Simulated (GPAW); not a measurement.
# Si K ELNES/XANES of SiS2 (I-42d) from DFT

What does one-electron theory with a core hole give for the Si K edge of SiS2 (I-42d)?

Main program and level: GPAW 26.7.0; X-ray absorption from dipole matrix elements to empty bands, plane-wave PAW LDA.

### Step 1. Set-up

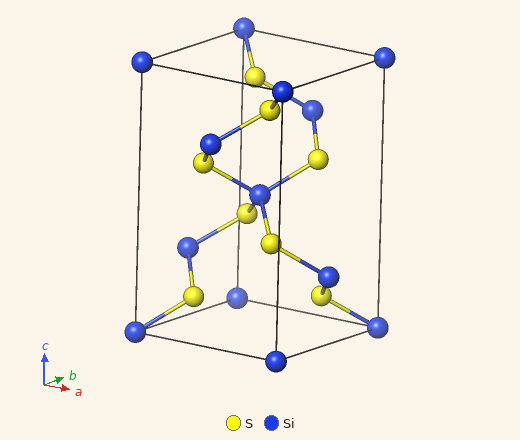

Start, viewed from a free direction; sulfur yellow, silicon blue. This picture shows the conventional cell, with its axes. Bonds to atoms that aren't drawn are left out. Some periodic images of atoms are drawn too.

As a file:

```cif
data_structure
_symmetry_space_group_name_H-M 'I-42d'
_symmetry_Int_Tables_number 122
_cell_length_a 5.4200
_cell_length_b 5.4200
_cell_length_c 8.7180
_cell_angle_alpha 90.000
_cell_angle_beta 90.000
_cell_angle_gamma 90.000
_cell_volume 256.10
loop_
_atom_site_label
_atom_site_type_symbol
_atom_site_symmetry_multiplicity
_atom_site_Wyckoff_symbol
_atom_site_fract_x
_atom_site_fract_y
_atom_site_fract_z
_atom_site_occupancy
S1 S 8 d 0.25000 0.72720 0.37500 1
Si1 Si 4 a 0.00000 0.50000 0.25000 1
```

### Step 2. The field without a hole

A plain self-consistent run shows whether there is a gap, which decides the set-up of the core-hole run.

The input, scf.py:

```python
import numpy as np
from ase import Atoms
from ase.parallel import parprint, paropen
from gpaw import GPAW, PW, FermiDirac, Mixer, MixerDif, setup_paths
from gpaw.test import gen
setup_paths.insert(0, '.')
gen('Si', name='nch1s', xcname='LDA', corehole=(1, 0, 0), write_xml=True)
from gpaw.mpi import world
world.barrier()

atoms = Atoms('S4Si2',
    cell=[[-2.71, 2.71, 4.359],
     [2.71, -2.71, 4.359],
     [2.71, 2.71, -4.359]],
    scaled_positions=[[0.1022, 0.625, 0.9772],
     [0.875, 0.8978, 0.5228],
     [0.6478, 0.125, 0.0228],
     [0.375, 0.3522, 0.4772],
     [0.75, 0.25, 0.5],
     [0, 0, 0]],
    pbc=True)
atoms.calc = calc = GPAW(legacy_gpaw=True, mode=PW(430, force_complex_dtype=True), xc='LDA', setups={4: 'nch1s'},
    kpts={'size': (5, 5, 5), 'gamma': True}, occupations=FermiDirac(0.05),
    charge=0, mixer=Mixer(0.1, 5, 50), maxiter=150,
    convergence={'density': 0.0001, 'eigenstates': 1e-6}, txt='scf.txt')
energy = atoms.get_potential_energy() + calc.get_reference_energy()
ef = calc.get_fermi_level()
out = dict(energy=energy, fermi=ef, forces=atoms.get_forces().tolist())
parprint(f'all-electron energy {energy:.4f} eV, Fermi level {ef:.4f} eV')
ev = np.array([[calc.get_eigenvalues(k, s) for k in range(len(calc.get_ibz_k_points()))] for s in range(calc.get_number_of_spins())])
out['homo'], out['lumo'], out['counts'] = ev[ev < ef].max(), ev[ev > ef].min(), sorted(set((ev < ef).sum((0, 2)).tolist()))
out['filled'] = (ev[:, 0] < ef).sum(1).tolist()
import json
with paropen('out.json', 'w') as f:
    json.dump(out, f)
```

The run is started by

```console
> OMP_NUM_THREADS=1 mpirun -n 2 gpaw python scf.py
```

Numbers of over 12 decimals in the logs are rounded to 6 here.

Log:

```text
Input parameters:
  convergence: {density: 0.0001,
                eigenstates: 1e-06}
  kpts: {gamma: True,
         size: (5, 5, 5)}
  maxiter: 150
  mixer: {backend: pulay,
          beta: 0.1,
          method: separate,
          nmaxold: 5,
          weight: 50}
  mode: {ecut: 430.0,
         force_complex_dtype: True,
         name: pw}
  occupations: {fixmagmom: False,
                name: fermi-dirac,
                width: 0.05}
  setups: {4: nch1s}

Initialize ...

[... PAW data sets ...]

Reference energy: -59015.762148  # eV

Spin-paired calculation

[... convergence settings ...]
Symmetries present (total): 4
  [... symmetry matrices ...]

125 k-points: 5 x 5 x 5 Monkhorst-Pack grid
21 k-points in the irreducible part of the Brillouin zone
       k-points in crystal coordinates                weights
   0:     0.00000000    0.00000000    0.00000000          1/125
   1:     0.20000000   -0.20000000    0.00000000          4/125
   2:     0.20000000   -0.20000000    0.20000000          4/125
   3:     0.20000000    0.00000000    0.00000000          8/125
   4:     0.20000000    0.20000000   -0.20000000          2/125
   5:     0.40000000   -0.40000000   -0.20000000          4/125
   6:     0.40000000   -0.40000000    0.00000000          4/125
   7:     0.40000000   -0.40000000    0.20000000          4/125
   8:     0.40000000   -0.40000000    0.40000000          4/125
   9:     0.40000000   -0.20000000   -0.20000000          8/125
          ...
  20:     0.40000000    0.40000000    0.40000000          8/125

Wave functions: Plane wave expansion
  Cutoff energy: 430.000 eV
  Number of coefficients (min, max): 2565, 2615
  Pulay-stress correction: 0.000000 eV/Ang^3 (de/decut=0.000000)
  Using FFTW library
  Wavefunction extrapolation:
    Improved wavefunction reuse through dual PAW basis

Occupation numbers: Fermi-Dirac:
  width: 0.0500  # eV

Eigensolver
   Davidson(niter=2)

Densities:
  Coarse grid: 28*28*28 grid
  Fine grid: 56*56*56 grid
  Total Charge: 0.000000

Density mixing:
  Method: separate
  Backend: pulay
  Linear mixing parameter: 0.1
  old densities: 5
  Width of damping distribution: 1.1
  Damping of long wavelength oscillations: 50

[... Hamiltonian set-up ...]
Number of atoms: 6
Number of atomic orbitals: 24
Number of bands in calculation: 24
Number of valence electrons: 32
Bands to converge: occupied

... initialized

Initializing position-dependent things.

Density initialized from atomic densities
Creating initial wave functions:
  24 bands from LCAO basis set

               S

        S
            Si

              S

          Si
                     S

Atomic positions and initial magnetic moments

Positions:
   0 S      4.065000    1.231424   -1.089750    ( 0.0000,  0.0000,  0.0000)
   1 S      1.478576    1.355000    5.448750    ( 0.0000,  0.0000,  0.0000)
   2 S     -1.355000    1.478576    3.269250    ( 0.0000,  0.0000,  0.0000)
   3 S      1.231424    1.355000    1.089750    ( 0.0000,  0.0000,  0.0000)
   4 Si     0.000000    2.710000    2.179500    ( 0.0000,  0.0000,  0.0000)
   5 Si     0.000000    0.000000    0.000000    ( 0.0000,  0.0000,  0.0000)

Unit cell:
           periodic     x           y           z      points  spacing
  1. axis:    yes   -2.710000    2.710000    4.359000    28     0.1644
  2. axis:    yes    2.710000   -2.710000    4.359000    28     0.1644
  3. axis:    yes    2.710000    2.710000   -4.359000    28     0.1369

  Lengths:   5.804230   5.804230   5.804230
  Angles:  124.333371 124.333371  82.645144

Effective grid spacing dv^(1/3) = 0.1800

iter:   1   -34.862948
iter:   2   -34.766266   -1.31  -0.95
iter:   3   -34.380406   -1.97  -1.01
iter:   4   -34.356972   -2.34  -1.30
iter:   5   -34.348951   -2.38  -1.57
iter:   6   -34.334506   -3.31  -1.98
iter:   7   -34.330348   -3.45  -2.20
iter:   8   -34.330419c  -4.48  -2.79
iter:   9   -34.330157c  -4.89  -2.83
iter:  10   -34.330128c  -5.95  -3.29
iter:  11   -34.330127c  -7.31c -3.98
iter:  12   -34.330127c  -7.65c -4.08c

Converged after 12 iterations.

Dipole moment: (0.048408, -0.048408, 0.000000) |e|*Ang

Energy contributions relative to reference atoms: (reference = -59015.762148)

Kinetic:        +39.009194
Potential:      -36.356028
External:        +0.000000
XC:             -37.043911
Entropy (-ST):   -0.000000
Local:           +0.060618
SIC:             +0.000000
--------------------------
Free energy:    -34.330127
Extrapolated:   -34.330127

Showing only first 2 kpts
 Kpt  Band  Eigenvalues  Occupancy
  0    14      2.71293    2.00000
  0    15      3.05021    2.00000
  0    16      5.95091    0.00000
  0    17      7.15826    0.00000

  1    14      2.60031    2.00000
  1    15      2.63878    2.00000
  1    16      6.43732    0.00000
  1    17      7.58704    0.00000

Fermi level: 4.25369

Gap: 2.851 eV
Transition (v -> c):
  (s=0, k=11, n=15, [0.40, -0.20, 0.20]) -> (s=0, k=0, n=16, [0.00, 0.00, 0.00])
Direct/indirect transitions are different
Direct gap: 2.901 eV
Transition at: (s=0, k=0, n=15, [0.00, 0.00, 0.00])

Forces in eV/Ang:
  0 S     0.00000    0.10315    0.00000
  1 S    -0.10315    0.00000   -0.00000
  2 S    -0.00000   -0.10315    0.00000
  3 S     0.10315   -0.00000   -0.00000
  4 Si    0.00000    0.00000    0.00000
  5 Si    0.00000    0.00000    0.00000
Scalar-relativistic atomic LDA calculation for Si (Silicon, Z=14)
Core hole in 1s state (1s occupation: 2.0)
450 radial gridpoints.
|------------------------------------------------|
|------------------------------------------------|
[... the atom generator's iteration count ...]

Energy contributions:
-------------------------
Kinetic:     +289.200818
XC:           -19.595459
Potential:   -558.407745
-------------------------
Total:       -288.802385

state      eigenvalue         ekin         rmax
-----------------------------------------------
1s^2.0 :   -65.348349    92.179850        0.073
2s^2.0 :    -5.098251    13.047377        0.456
2p^6.0 :    -3.513548    12.237934        0.387
3s^2.0 :    -0.399754     1.628943        1.773
3p^2.0 :    -0.152955     1.030438        2.146
-----------------------------------------------
(units: Bohr and Hartree)

Generating PAW setup
Kinetic energy of the core from tauc = 284.492433
Cutoffs:
rc(s)=2.000
rc(p)=2.000
rc(d)=2.000
rc(vbar)=1.800
rc(comp)=2.000
rc(nct)=2.000

Kinetic energy of the core states: 283.882055
Charge: 0.0
Core electrons: 10.0
Valence electrons: 4.0
Pseudo-core charge: 0.185992
Shape function alpha=2.500
Pseudo-electron charge 4.425116
state    eigenvalue         norm
--------------------------------
3s(2) :    -0.399754     1.114161
*s    :     0.600246
3p(2) :    -0.152955     1.005401
*p    :     0.847045
*d    :     0.000000
--------------------------------

Diagonalizing with gridspacing h=0.050

state   all-electron     PAW
-------------------------------
3s:      -0.399754    -0.399911
3p:      -0.152955    -0.153089
*d:                    0.032715
*f:                    0.069217
-------------------------------
all-electron energy -59050.0923 eV, Fermi level 4.2537 eV
```

Run time: 13 s. Hardware: 2 MPI ranks of Arm Neoverse V2, shared host; peak memory 0.21 GiB; 27 s of CPU time.

The mesh shows a gap of 2.85 eV, so the hole is first treated in a charged cell, without the excited electron.

### Step 3. Cell without a hole, the energy reference

The photon energy needs a difference of total energies, so the cell and mesh of the coming hole run are first run without a hole.

This run holds the same structure in another cell (a 5.804 → 5.420 Å, b 5.804 → 5.420 Å, α 124.3 → 117.8°, β 124.3 → 62.2°, γ 82.6 → 90.0°).

Edit scf.py of step 2 so:

```diff
@@ -11,10 +11,10 @@
 atoms = Atoms('S4Si2',
-    cell=[[-2.71, 2.71, 4.359],
-     [2.71, -2.71, 4.359],
-     [2.71, 2.71, -4.359]],
-    scaled_positions=[[0.1022, 0.625, 0.9772],
-     [0.875, 0.8978, 0.5228],
-     [0.6478, 0.125, 0.0228],
-     [0.375, 0.3522, 0.4772],
-     [0.75, 0.25, 0.5],
+    cell=[[0, -5.42, 0],
+     [-5.42, 0, 0],
+     [2.71, -2.71, -4.359]],
+    scaled_positions=[[0.6478, 0.375, 0.25],
+     [0.375, 0.1022, 0.75],
+     [0.1022, 0.875, 0.25],
+     [0.875, 0.6478, 0.75],
+     [0.75, 0.75, 0.5],
      [0, 0, 0]],
@@ -22,3 +22,3 @@
 atoms.calc = calc = GPAW(legacy_gpaw=True, mode=PW(430, force_complex_dtype=True), xc='LDA', setups={4: 'nch1s'},
-    kpts={'size': (5, 5, 5), 'gamma': True}, occupations=FermiDirac(0.05),
+    kpts={'size': (4, 4, 4), 'gamma': True}, occupations=FermiDirac(0.02),
     charge=0, mixer=Mixer(0.1, 5, 50), maxiter=150,
```

Log:

```text
Input parameters:
  convergence: {density: 0.0001,
                eigenstates: 1e-06}
  kpts: {gamma: True,
         size: (4, 4, 4)}
  maxiter: 150
  mixer: {backend: pulay,
          beta: 0.1,
          method: separate,
          nmaxold: 5,
          weight: 50}
  mode: {ecut: 430.0,
         force_complex_dtype: True,
         name: pw}
  occupations: {fixmagmom: False,
                name: fermi-dirac,
[...]
<dir> UserWarning: Initial realspace grid (27,27,28) inconsistent with symmetries.
  warnings.warn(
<dir> UserWarning: Using symmetrized grid: (28,28,28).

  warnings.warn('Using symmetrized grid: ({},{},{}).\n'.format(*N_c))
<dir> UserWarning: Initial realspace grid (27,27,28) inconsistent with symmetries.
  warnings.warn(
<dir> UserWarning: Using symmetrized grid: (28,28,28).

  warnings.warn('Using symmetrized grid: ({},{},{}).\n'.format(*N_c))
all-electron energy -59050.0919 eV, Fermi level 4.2309 eV
[key lines of the parts left out:]
Converged after 12 iterations.
Dipole moment: (0.048414, 0.048414, 0.000000) |e|*Ang
Free energy:    -34.329747
Fermi level: 4.23092
```

The job ended after 9.5 s (2 MPI ranks; peak memory 0.2 GiB).

Reference energy: -59050.092 eV with the cores included.

(Part 1 of 2 ends here.)

[Banner, clock and machine lines of the logs are left out without a mark of their own.]

[Logs are printed without paths, hosts, clocks, repeated set-up lines and the standing remarks that a program may print on its own settings, such as how far it seeks lower states.]

[Hosts, paths, dates, database ids (printed as entryN), source tags and the programs' standing remarks are cut or masked in the printed files.]

[Lists of maxima count a maximum above −3 eV only where it reaches 4 % of the highest in the window and stands out from its surroundings by 2 % of it (1.5 % where it reaches 55 %); shoulders and weaker maxima are passed over, and of the rest the first, up to two pre-edge ones and the few strongest are named.]
